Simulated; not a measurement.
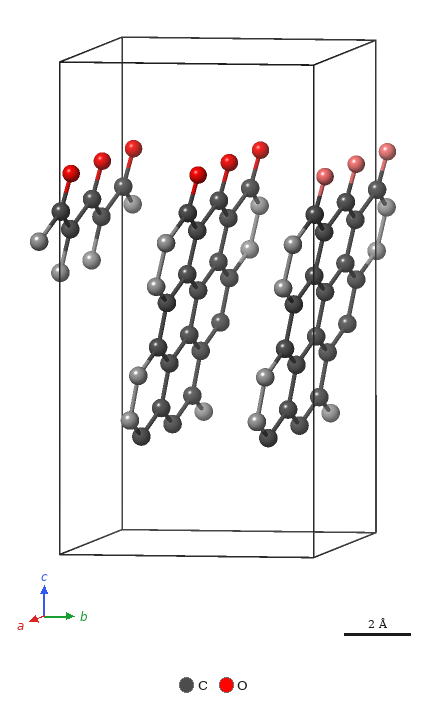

Figure 1. The structure (ball-and-stick view of the 2 × 2 repeat of the cell, with the vacuum cut short, seen slightly off an axis; neighbours outside the cell are drawn fainter). An atom can appear more than once, as a periodic image. Near neighbours in the periodic cell (some may lie outside the picture): C has 2 C at 1.42 Å; C has 3 C at 1.40 to 1.45 Å; C has 2 C at 1.45 Å and 1 O at 1.24 Å; O has 1 C at 1.24 Å.

**Single-point calculation of C8O (part 1 of 3)**

- system: C8O (slab, 9 atoms in the cell)
- method: DFT, revPBE, plane waves, PAW, spin-polarised

The structure derives from an entry of the Crystallography Open Database. Figures and captions count atoms from 1; the log counts them from 0 in places.

**Log**
```
Warning: the atoms were moved onto the symmetric positions of the space group found under crystal.symmetry.tolerance 1.0e-5 (fractional; no operation is sought that the atoms, as they stand in a round, miss by more than twice it, and no atom is moved by as much as it), and the run uses the moved positions. Before a round's move an operation carried an atom to 1.57e-5 Å from where it should land, the largest such distance. Atom 7 (counting from 0) moved farthest, by 1.15e-5 Å; the longest move in fractions of the cell, of whichever atom, is 0.46 of the tolerance, in 1 round. To run the atoms as typed, lower crystal.symmetry.tolerance until the operations that they miss are no longer found, or set crystal.symmetry.detect: false (a key that needs symmetry detection or time reversal refuses this as the deck is read). The positions used, in the order of the run's atom list: position: [0.7967867866, 0.5935735732, 0.3273772817]; position: [0.315595284, 0.631190568, 0.3541949105]; position: [0.3529778219, 0.7059556438, 0.4078432348]; position: [0.8717863193000001, 0.7435726386, 0.4346608636]; position: [0.9115179376, 0.8230358752, 0.4880588202]; position: [0.43301477375, 0.8660295475, 0.5150938291]; position: [0.47756256245, 0.9551251249, 0.5676501685]; position: [1.0052056801, 1.0104113602, 0.5964726037]; position: [1.0515938541, 1.1031877082, 0.642444181];
Warning: crystal.symmetry: narrowed to the stabiliser of the k-point mesh — unitary ops 2 → 1; excluded 1 operation that carries a point of the 12×8×1 mesh (shift [0, 0, 0]) off the mesh (the run samples exactly the mesh kpoints.mp_grid names, as under crystal.symmetry.detect: false, and its converged state has the mesh's symmetry, not the crystal's; ε∞, the Born charges and the force constants of a linear response (`dielectric:` by the response, `phonons.method: dfpt`) are averaged over those of the crystal's operations that the state keeps within a tolerance, where `mesh_tensors`, `unaveraged_element` or `gamma_mean_max_change_ev_ang2` stands beside them; a row that `dielectric.field_direction` solves alone is averaged likewise, with nothing beside; a Γ-centred mesh of equal divisions is mapped onto itself by every operation and keeps the whole group, as does a half-shifted one under kpoints.further_shifts: images)
Engine: dft, x86_64-unknown-linux-gnu
Pseudopotentials: kind: paw
Pseudopotential: C, paw, valence charge 4, recommended cutoff 420 eV (normal), C.paw
Pseudopotential: O, paw, valence charge 6, recommended cutoff 420 eV (normal), O.paw
Functional definition: revPBE
  parameter kappa = 1.245
  parameter beta = 0.06672455060314922
  exchange = pbe_x(kappa = kappa, mu = beta*pi^2/3)
  correlation = pbe_c(beta = beta)
Crystal: 9 atoms, lattice volume = 234.141 Å³
Basis set: ecut = 420 eV, 4587 PW (Γ)
Bands: 29, of which v1, the nominal top of the filled ones, is band 19 counted from 1 (18 counted from 0)
Symmetry: 1 space group operations
k-points: 50 of 96 (time reversal used)
Non-local potential: C, projectors of the file, l = 0: 2, l = 1: 2, l = 2: 1
Non-local potential: O, projectors of the file, l = 0: 2, l = 1: 2, l = 2: 1
PAW form: soft (Blöchl's): semilocal exchange-correlation on the pseudo side does not see the compensation charge
PAW frozen core: C, regenerated for the run's functional, and the local potential with it (the file was generated under x = pbe(κ = 0.804, μ = 0.2195149727645171), c = pbe(β = 0.06672455060314922))
PAW frozen core: O, regenerated for the run's functional, and the local potential with it (the file was generated under x = pbe(κ = 0.804, μ = 0.2195149727645171), c = pbe(β = 0.06672455060314922))
PAW one-centre angular grid: C, 110 points (default); XC on 64 Gauss nodes
PAW one-centre angular grid: O, 110 points (default); XC on 64 Gauss nodes
Initial density: superposition of atomic densities (neutral atoms: chi_scale 0, normalization atom)
Starting moments: Σ|m| = 2 μB on 1 of 9 sites
Initial wavefunctions: pseudopotential atomic-orbital guess
Functional: x = revpbe(κ = 1.245, μ = 0.2195149727645171), c = pbe(β = 0.06672455060314922)
```

Timing: the run behind this (9 atoms in its input) took 32 s of wall time on 2 threads of Intel Xeon 6975P-C (Granite Rapids), with a peak memory of 0.96 GiB. Launch command: `dft run input.yaml --threads 2 --pin off --max-ram 5120MiB --backend cpu --events-out ev --progress --plain --runs-dir out`. The host was shared, and the program was a development build.
